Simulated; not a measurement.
# Charge state −2 of V_Zr-V_O in ZrO2 (Pca2_1), part 2 of 2

One charge state (−2) of a complex in ZrO2 (Pca2_1), run in a cell of 96 host atoms with 1 Zr and 1 O taken out.

Plane-wave PAW DFT, PBEsol; relaxation and single points of a defect supercell at fixed charge in a uniform background.

So far: Set-up; Geometry, PBEsol.

## 3. Levels and charges at this geometry

Level of this step: plane-wave PAW DFT, PBEsol; single point of a charged defect supercell on the structure relaxed with PBEsol; PAW set soft_1.

Defect states can disperse in a cell of this size, so the energy is taken again at a 2×2×2 shifted mesh, on the relaxed structure. This run also reports how far each state near the gap is spread.

The sampling is now a 2×2×2 shifted mesh.

qm2.point/input.yaml

```yaml
crystal:
  checkpoint: "../qm2.relax.run"
  host: checkpoint
total_charge: -2
basis:
  ecutwfc: 420
  xc_grid: 2
hamiltonian:
  xc: pbesol
  pseudopotentials: { kind: paw, paw: { folder: soft_1 }, xc_functional: pbe }
kpoints:
  mp_grid: { grid: [2, 2, 2], shift: [0.5, 0.5, 0.5] }
scf:
  occupations: { method: fermi_dirac, width: 0.01 }
  max_iter: 60
output:
  forces: true
  eigenvalues: true
  charged_corrections:
    epsilon: [5.41, 5.73, 5.43]
    static_epsilon: [22.67, 29.02, 27.41]
    defect_position: [0.550048, 0.450696, 0.588981]
  eigenstates: { localisation: true }
  populations: true
checkpoint:
  read: "../qm2.relax.run"
  write: "../qm2.point.run"
  compress: false
  write_wavefunctions: false
  write_every: 100000
```

On the command line:

```console
dft run input.yaml --threads 4 --pin off --max-ram 15073MiB --backend cpu --events-out ev --progress --plain --runs-dir out
```

Numbers of over 12 decimals in the logs are rounded to 6 here.

Log:

```text
[...]
crystal.checkpoint: the structure is that of <dir>, a `relax` run, at its step 8: its result, under pbesol at a charge of -2 e; 94 atoms read, 0 with a starting moment; crystal.structure_sha256 for this input is
[...]
Crystal: 94 atoms, lattice volume = 1076.888 Å³
Basis set: ecut = 420 eV, 21045 PW (Γ), exchange–correlation on 144×160×144 points (8 copies of the dense FFT grid, shifted against one another)
Bands: 470, of which v1, the nominal top of the filled ones, is band 376 counted from 1 (375 counted from 0)
Symmetry: 1 space group operations
[...]
k-points: 4 of 8 (time reversal used)
[...]
SCF iter   6: F=-163460.444414 eV  HF=-163460.444414 eV  |F-HF|=1.02e-9  |Δ(HF+E_count)|=   2.42e-8  Δρ=8.81e-7  dr2=8.04e-9  ethr=1.33e-11  ⟨swp⟩=3.0  Hψ=5952  notcnv=0
SCF 1 converged in 6 iterations: F = -163460.444414 eV  dr2 = 8.04e-9
[...]
SCF converged after 6 iterations
Free energy (F): -163460.444414 eV
[...]
Internal energy: -163460.444414 eV  (E = F + TS)
E sigma→0 (E₀):  -163460.444414 eV
Fermi energy:    12.619466 eV
[...]
--- Forces (eV/Å), atoms counted from 1 ---
  atom   1  Zr     0.00074198     0.00153603    -0.00154308
  atom   2  Zr     0.00715757     0.00384020     0.00981632
  [... 1 atom left out ...]
  atom   4  Zr     0.00201239    -0.00094400    -0.00615426
  [... 7 atoms left out ...]
  atom  12  O     -0.00331796    -0.00063673     0.00291654
  [... 23 atoms left out ...]
  atom  36  O      0.00885260     0.00749928    -0.00314132
  [... 5 atoms left out ...]
  atom  42  O     -0.00068318    -0.00161559     0.00164363
  [... 34 atoms left out ...]
  atom  77  Zr     0.00078953     0.00867025     0.00450782
  [... 6 atoms left out ...]
  atom  84  O     -0.01190434    -0.00420847     0.00906021
  [... 1 atom left out ...]
  atom  86  O     -0.00094947     0.00708580    -0.00249639
  [... 2 atoms left out ...]
  atom  89  O      0.00352046     0.00179887     0.00132292
  [... 1 atom left out ...]
  atom  91  O      0.00243572     0.00247473    -0.00340708
  [... 1 atom left out ...]
  atom  93  O      0.00072658    -0.00578648    -0.01507442
  [... 1 atom left out ...]
  max |Σ_I F_I| component: 3.65e-5 eV/Å
[...]
F Makov-Payne    = n/a  (the rows are of the electrons' constant alone; dft place-levels tells what screens the charge)
[...]
--- Band table (eV) ---
[...]
[... further k-points left out ...]
--- Löwdin populations: 94 sites ---
  site symbol       q [e]
     0     Zr     10.5981
     1     Zr     10.5833
  [... 1 atom left out ...]
     3     Zr     10.5996
  [... 7 atoms left out ...]
    11      O      6.6589
  [... 23 atoms left out ...]
    35      O      6.6278
  [... 5 atoms left out ...]
    41      O      6.6309
  [... 34 atoms left out ...]
    76     Zr     10.6015
  [... 6 atoms left out ...]
    83      O      6.6675
  [... 1 atom left out ...]
    85      O      6.6142
  [... 2 atoms left out ...]
    88      O      6.6879
  [... 1 atom left out ...]
    90      O      6.6083
  [... 1 atom left out ...]
    92      O      6.6294
  [... 1 atom left out ...]
  spilling = 0.004260 (of n_electrons = 752.000000)
```

Wall time 3.4 min (4 threads of Arm Neoverse V2, shared host); peak memory 8.2 GiB; 14 min of CPU time.

Reading the cycles: dr2 is the Hartree energy of the density residual (eV), the measure of convergence; HF is the Harris–Foulkes estimate of the energy, which meets the free energy F at convergence.

Under PBEsol at a 2×2×2 shifted mesh the largest force component on this structure is 0.02 eV/Å.

From eigenstates.tsv, first k-point; energies on the run's zero. The participation number counts the atoms that a state is spread over, of 94; bands count from 0.

| spin | band | energy (eV) | occupation | participation | largest share on | share |
| --- | --- | --- | --- | --- | --- | --- |
| both | 370 | 10.447 | 2.00 | 32.0 | O42 | 0.11 |
| both | 371 | 10.466 | 2.00 | 34.5 | O42 | 0.08 |
| both | 372 | 10.516 | 2.00 | 26.1 | O42 | 0.10 |
| both | 373 | 10.536 | 2.00 | 32.4 | O88 | 0.06 |
| both | 374 | 10.653 | 2.00 | 15.3 | O86 | 0.15 |
| both | 375 | 10.752 | 2.00 | 8.1 | O36 | 0.26 |
| both | 376 | 14.479 | 0.00 | 33.5 | Zr4 | 0.10 |
| both | 377 | 14.596 | 0.00 | 45.4 | Zr1 | 0.05 |
| both | 378 | 14.633 | 0.00 | 44.1 | Zr4 | 0.07 |
| both | 379 | 14.645 | 0.00 | 50.6 | Zr7 | 0.04 |
| both | 380 | 14.719 | 0.00 | 42.3 | Zr27 | 0.08 |

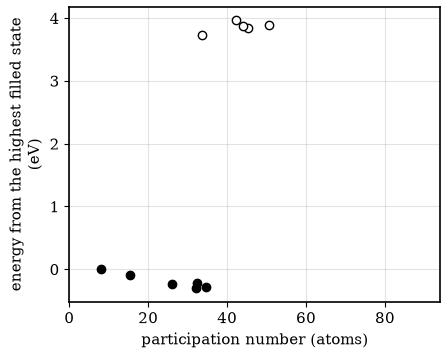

States next to the filling edge at the first k-point: energy against spread. Filled marks are occupied, open marks empty.

Under PBEsol at the first k-point of a 2×2×2 shifted mesh, the highest filled state is spread over 8 of 94 atoms, and the lowest empty one, 3.73 eV above it, is spread over 34 of 94 atoms.

Löwdin populations of the atoms near the centre, and their excess over far atoms of the same element, which can also hold differences between inequivalent host sites (the log counts sites from 0):

| atom | distance from the centre (Å) | electrons | excess |
| --- | --- | --- | --- |
| O42 | 2.25 | 6.631 | -0.044 |
| O91 | 2.54 | 6.608 | -0.067 |
| O86 | 2.71 | 6.614 | -0.061 |
| O84 | 2.85 | 6.668 | -0.007 |
| O36 | 2.92 | 6.628 | -0.047 |
| O89 | 2.95 | 6.688 | 0.013 |
| Zr4 | 3.04 | 10.600 | -0.001 |
| O12 | 3.05 | 6.659 | -0.016 |

From the caveats of place-levels on the PBEsol run of this state at a 2×2×2 shifted mesh, each cut to its opening words:

- charge −2: it parts from the run at its places by a charge that spreads by about 3.9 Å along one vector (1.8 Å or more is wide), by its potential at epsilon [5.41, 5.73, [...]
- charge −2: the far atoms show a dipole or second moment of the defect's charge, for which the correction takes or leaves out 0.083 eV: further moments aren't read, and [...]
- charge −2: its displacements don't fall off away from the defect: farther atoms stand 0.049 Å off the host's places

## 4. Outcome

```json
{
 "charge": "−2",
 "total moment": "none, the run has no spin polarisation",
 "energy gained in the first finished relaxation of this state as set up": "5.90 eV, from the randomly displaced start",
 "largest displacement from the ideal sites": "0.60 Å",
 "atoms nearest to the centre": "O 2.25, O 2.54, O 2.71, O 2.85, O 2.92, O 2.95 Å",
 "highest filled state at the first k-point": "spread over 8 of 94 atoms",
 "lowest empty state at the first k-point": "3.73 eV above it, spread over 34 of 94 atoms"
}
```

In words: At charge −2 the cell relaxes by 5.90 eV from its start (a figure that depends in part on that start) in its first finished relaxation; after the last one (PBEsol) atoms stand up to 0.60 Å from the ideal sites; at the first k-point the highest filled state is spread over 8 of 94 atoms and the lowest empty one lies 3.73 eV above it. place-levels (PBEsol) holds charge −2 at 0 μB (lowest) and 2 μB (3.39 eV over the lowest), and puts (−1/−2) at 0.38 eV (no change of the lowest state) and (−2/−3) at 3.80 eV above the valence top, with a gap of 3.86 eV. The energy fell by 5.904 eV from the randomly displaced start; against the sites as typed, O36 ends farthest off, by 0.60 Å, once the mean shift is taken out. Against a neutral run at the same places, place-levels reads the difference in charge as wide (3.87 Å where it is widest against the cell, wide from 1.76 Å); the carrier so read can be that of either run. Keep in mind: PBEsol makes the gap too small and tends to spread out bound carriers.

[Logs are printed without paths, hosts, clocks, repeated set-up lines and the standing remarks that a program may print on its own settings, such as how far it seeks lower states.]

[Hosts, paths, dates, database ids (printed as entryN), source tags and the programs' standing remarks are cut or masked in the printed files.]

[A defect's name tells the site on which it was built; relaxed atoms can leave that site.]

[For some hosts the program warned that the k-mesh of the response run may be too coarse for force constants and the static dielectric constant; such warnings are not shown here.]
